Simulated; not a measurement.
**AsH2(NMe2) (C2H8AsN): a spread of methods and bases**

How do the results and run time of AsH2(NMe2) (C2H8AsN) respond when the settings are drawn wide?

Program: an electronic-structure code, Gaussian basis. Level of theory: the settings change from run to run. These are calculated values, not measurements.

## 1. The geometry

An earlier B3LYP-D4/def2-SVP relaxation fixed the geometry.

12 atoms, charge 0, spin multiplicity 1.

Atoms are counted from 1 here; the program's logs count them from 0.

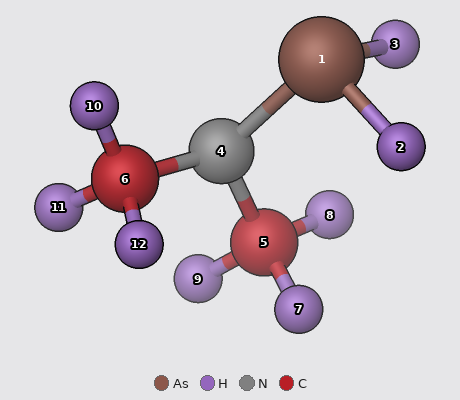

The geometry (arsenic brown, hydrogen purple, nitrogen grey, carbon red); atoms are numbered from 1 in the order of the file.

## 2. BLYP/def2-TZVP

This run has finite nuclei, D3(BJ) with three-body dispersion, the search for lower states set to off.

in.yaml reads:

```yaml
crystal:
  periodic: [false, false, false]
  atoms:
    - {symbol: As, position_ang: [0.809488, 1.379190, 1.101990]}
    - {symbol: H, position_ang: [2.134741, 1.066041, 0.354461]}
    - {symbol: H, position_ang: [0.524819, 2.549840, 0.155528]}
    - {symbol: N, position_ang: [-0.337856, 0.190297, 0.234324]}
    - {symbol: C, position_ang: [-0.238587, 0.076980, -1.205938]}
    - {symbol: C, position_ang: [-0.508379, -1.085802, 0.905082]}
    - {symbol: H, position_ang: [0.686349, -0.440746, -1.548411]}
    - {symbol: H, position_ang: [-0.254978, 1.073342, -1.673517]}
    - {symbol: H, position_ang: [-1.101012, -0.492531, -1.598241]}
    - {symbol: H, position_ang: [-0.612888, -0.938910, 1.991508]}
    - {symbol: H, position_ang: [-1.430682, -1.577343, 0.545549]}
    - {symbol: H, position_ang: [0.328973, -1.800358, 0.737675]}
basis:
  gaussian: {orbitals: def2-TZVP, nuclear_model: gaussian}
hamiltonian: {xc: {name: BLYP}, dispersion: d3bjatm}
scf: {lower_state_search: off}
output: {forces: true}
```

Command:

```console
dft run in.yaml --threads 4 --pin off --events-out ev --progress --plain --max-ram 3916MiB
```

Output, shortened:

```text
Functional definition: BLYP
  name "BLYP"
  cite "Becke, Phys. Rev. A 38, 3098 (1988) doi:10.1103/PhysRevA.38.3098"
  cite "Lee, Yang & Parr, Phys. Rev. B 37, 785 (1988) doi:10.1103/PhysRevB.37.785"
[...]
1240 factors; their error is unknown
[...]
mean field -64535.66683077 eV, -2371.6420121849 hartree, gradient 9.3e-6 eV, S^2 0.000000; 0 other end points of the search recorded, 0 dependent functions left out
[...]
reference -64535.66721414 eV, -2371.6420262731 hartree; 30, 30 occupied and 159, 159 virtual orbitals, 1240 factors
Total energy: -64536.21500179 eV, -2371.6621570981 hartree
Atom 0 at     0.809488     1.379190     1.101990 Å, force     0.134413     0.138885     0.424400 eV/Å
Atom 1 at     2.134741     1.066041     0.354461 Å, force     0.140726    -0.024156    -0.101362 eV/Å
Atom 2 at     0.524819     2.549840     0.155528 Å, force    -0.016518     0.102714    -0.121216 eV/Å
Atom 3 at    -0.337856     0.190297     0.234324 Å, force    -0.304785     0.158577    -0.008592 eV/Å
Atom 4 at    -0.238587     0.076980    -1.205938 Å, force     0.031651    -0.032832    -0.552300 eV/Å
Atom 5 at    -0.508379    -1.085802     0.905082 Å, force    -0.061722    -0.473806     0.275978 eV/Å
Atom 6 at     0.686349    -0.440746    -1.548411 Å, force    -0.072589     0.040983     0.053142 eV/Å
Atom 7 at    -0.254978     1.073342    -1.673517 Å, force     0.008262    -0.108098     0.084234 eV/Å
Atom 8 at    -1.101012    -0.492531    -1.598241 Å, force     0.077060     0.042820     0.062805 eV/Å
Atom 9 at    -0.612888    -0.938910     1.991508 Å, force     0.023597     0.004606    -0.128771 eV/Å
Atom 10 at    -1.430682    -1.577343     0.545549 Å, force     0.094894     0.074026     0.013038 eV/Å
Atom 11 at     0.328973    -1.800358     0.737675 Å, force    -0.054987     0.076280    -0.001355 eV/Å
Dipole moment:    -0.008465    -0.105546    -0.087227 e Å
Checks for a lower state left out: stability, starts, cluster_reference, orbital_swaps, neighbouring_geometries, increment
```

Wall time 2.7 s (4 threads of Arm Neoverse N1, shared host).

Largest force 0.554 eV/Å, dipole 0.66 D.

## 3. PBE0-DH/def2-SVP

Changes to in.yaml since step 2:

```diff
@@ -16,5 +16,5 @@
 basis:
-  gaussian: {orbitals: def2-TZVP, nuclear_model: gaussian}
-hamiltonian: {xc: {name: BLYP}, dispersion: d3bjatm}
-scf: {lower_state_search: off}
+  gaussian: {orbitals: def2-SVP}
+hamiltonian: {xc: {name: PBE0-DH}}
+scf: {omitted_lower_state_checks: [starts]}
 output: {forces: true}
```

Same command.

Output, shortened:

```text
Functional definition: PBE0-DH
  name "PBE0-DH"
  cite "Brémond & Adamo, J. Chem. Phys. 135, 024106 (2011) doi:10.1063/1.3604569"
  cite "Perdew, Burke & Ernzerhof, Phys. Rev. Lett. 77, 3865 (1996) doi:10.1103/PhysRevLett.77.3865"
[...]
1166 factors; integrals over basis functions are off by at most 1.5e-3 eV
[...]
mean field -64507.27436960 eV, -2370.5986084819 hartree, gradient 8.0e-6 eV, S^2 0.000000; 0 other end points of the search recorded, 0 dependent functions left out
12 core orbitals not correlated: weight in the atoms' cores, before any rotation towards them, 1.000 or more for the frozen orbitals, at most 0.000 for the correlated occupied ones
reference -64507.27438633 eV, -2370.5986090966 hartree; 18, 18 occupied and 84, 84 virtual orbitals, 1166 factors
second order -23.50508464 eV of doubles, -0.00000000 eV of singles
[...]
Atom 3 at    -0.337856     0.190297     0.234324 Å, force     0.261878    -0.049608     0.030378 eV/Å
Atom 4 at    -0.238587     0.076980    -1.205938 Å, force     0.052431    -0.038437     0.185460 eV/Å
Atom 5 at    -0.508379    -1.085802     0.905082 Å, force     0.052054     0.116263    -0.117245 eV/Å
Atom 6 at     0.686349    -0.440746    -1.548411 Å, force    -0.164692     0.093258     0.081296 eV/Å
Atom 7 at    -0.254978     1.073342    -1.673517 Å, force    -0.010474    -0.132658     0.092625 eV/Å
Atom 8 at    -1.101012    -0.492531    -1.598241 Å, force     0.128767     0.099989     0.093376 eV/Å
Atom 9 at    -0.612888    -0.938910     1.991508 Å, force     0.016122     0.007344    -0.168280 eV/Å
Atom 10 at    -1.430682    -1.577343     0.545549 Å, force     0.144034     0.109218     0.051349 eV/Å
Atom 11 at     0.328973    -1.800358     0.737675 Å, force    -0.143696     0.152777     0.020945 eV/Å
Dipole moment:     0.036094    -0.110993    -0.138002 e Å
Checks for a lower state left out: starts
```

Run time: 8 s. Hardware: 4 threads of Arm Neoverse N1, shared host.

Largest force 0.664 eV/Å, dipole 0.87 D.

## 4. PBE/def2-mTZVPP

This run has multiplicity 3, D3(BJ) with three-body dispersion.

Changes to in.yaml since step 3:

```diff
@@ -16,5 +16,5 @@
 basis:
-  gaussian: {orbitals: def2-SVP}
-hamiltonian: {xc: {name: PBE0-DH}}
+  gaussian: {orbitals: def2-mTZVPP}
+magnetization: {spin_polarized: true, initial_magnetization: 2}
+hamiltonian: {xc: {name: PBE}, dispersion: d3bjatm}
 scf: {omitted_lower_state_checks: [starts]}
-output: {forces: true}
```

Same command.

Output:

```text
Functional definition: PBE
  name "PBE"
  cite "Perdew, Burke & Ernzerhof, Phys. Rev. Lett. 77, 3865 (1996) doi:10.1103/PhysRevLett.77.3865"
  parent pbe
  parameter kappa = 0.804
  parameter beta = 0.06672455060314922
  exchange = pbe_x(kappa = kappa, mu = beta*pi^2/3)
  correlation = pbe_c(beta = beta)
these checks for a lower state are left out or cut short: starts
1344 factors; their error is unknown
mean field evaluation 1: about -64500.1351 eV, gradient 6.1e1 eV
mean field evaluation 2: about -64346.2984 eV, gradient 1.5e2 eV
mean field evaluation 4: about -64511.5001 eV, gradient 3.6e1 eV
mean field evaluation 8: about -64517.6086 eV, gradient 1.2e0 eV
mean field evaluation 16: about -64517.5838 eV, gradient 6.7e-2 eV
mean field -64517.58386104 eV, -2370.9774753042 hartree, gradient 8.8e-6 eV, S^2 2.004273; 0 other end points of the search recorded, 0 dependent functions left out
reference -64517.58389734 eV, -2370.9774766381 hartree; 31, 29 occupied and 107, 109 virtual orbitals, 1344 factors
Total energy: -64517.84115478 eV, -2370.9869306748 hartree
Checks for a lower state left out: starts
```

It took 4.1 s on 4 threads of Arm Neoverse N1, shared host.

⟨S²⟩ 2.004.

## 5. PBE-QIDH/def2-mTZVP

Set apart from the defaults: charge +1, multiplicity 2, a point charge of 2.00 e beside it, the search for lower states set to full.

Changes to in.yaml since step 4:

```diff
@@ -16,5 +16,6 @@
 basis:
-  gaussian: {orbitals: def2-mTZVPP}
-magnetization: {spin_polarized: true, initial_magnetization: 2}
-hamiltonian: {xc: {name: PBE}, dispersion: d3bjatm}
-scf: {omitted_lower_state_checks: [starts]}
+  gaussian: {orbitals: def2-mTZVP, point_charges: [{charge: 2.00, position_ang: [5.936, 0.282, -0.408]}]}
+total_charge: 1
+magnetization: {spin_polarized: true, initial_magnetization: 1}
+hamiltonian: {xc: {name: PBE-QIDH}}
+scf: {lower_state_search: full}
```

Launched as before.

Output, shortened:

```text
Functional definition: PBE-QIDH
  name "PBE-QIDH"
  cite "Brémond, Sancho-García, Pérez-Jiménez & Adamo, J. Chem. Phys. 141, 031101 (2014) doi:10.1063/1.4890314"
  cite "Perdew, Burke & Ernzerhof, Phys. Rev. Lett. 77, 3865 (1996) doi:10.1103/PhysRevLett.77.3865"
[...]
1172 factors; integrals over basis functions are off by at most 1.4e-3 eV
[...]
mean field -64493.64597806 eV, -2370.0977743304 hartree, gradient 2.9e-6 eV, S^2 0.761903; 5 other end points of the search recorded, 0 dependent functions left out
12 core orbitals not correlated: weight in the atoms' cores, before any rotation towards them, 1.000 or more for the frozen orbitals, at most 0.000 for the correlated occupied ones
reference -64493.64598997 eV, -2370.0977747680 hartree; 18, 17 occupied and 87, 88 virtual orbitals, 1172 factors
second order -19.42135594 eV of doubles, -0.00000000 eV of singles
Total energy: -64500.11977528 eV, -2370.3356819902 hartree
```

It took 17 s on 4 threads of Arm Neoverse N1, shared host; peak memory 0.57 GiB.

⟨S²⟩ 0.762.

## 6. The runs in one table

| level | charge | multiplicity | geometry | functions | energy (eV) | time |
| --- | --- | --- | --- | --- | --- | --- |
| BLYP/def2-TZVP | 0 | 1 | relaxed | 189 | -64536.215 | 2.7 s |
| PBE0-DH/def2-SVP | 0 | 1 | relaxed | 114 | -64510.213 | 8 s |
| PBE/def2-mTZVPP | 0 | 3 | relaxed | 138 | -64517.841 | 4.1 s |
| PBE-QIDH/def2-mTZVP | 1 | 2 | relaxed, point charge | 117 | -64500.120 | 17 s |

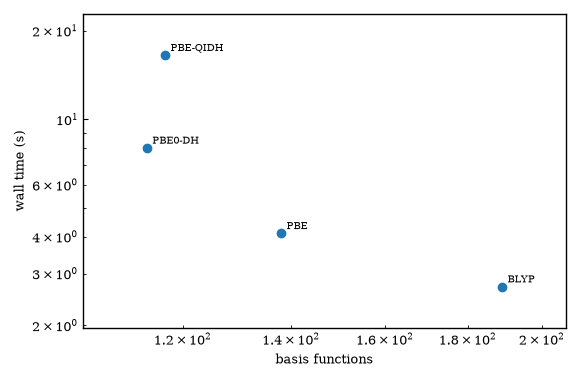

Wall time against the number of basis functions (shared host).

## 7. Results

```
                                         quantity                      value
                                             runs                          4
                                         quickest      BLYP/def2-TZVP, 2.7 s
                                          slowest  PBE-QIDH/def2-mTZVP, 17 s
spread of total energies, same state and geometry                    26.0 eV
                  dipole, same state and geometry             0.66 to 0.87 D
```

What this shows: Run time spans a factor of 6, from BLYP/def2-TZVP to PBE-QIDH/def2-mTZVP. The jobs differ in tasks and options as well as level. Total energies at one charge and spin differ by 26 eV between levels, so only differences within one level mean anything. At the B3LYP-D4/def2-SVP geometry and in the same state, runs without warnings or point charges leave forces up to 0.66 eV/Å (PBE0-DH/def2-SVP).
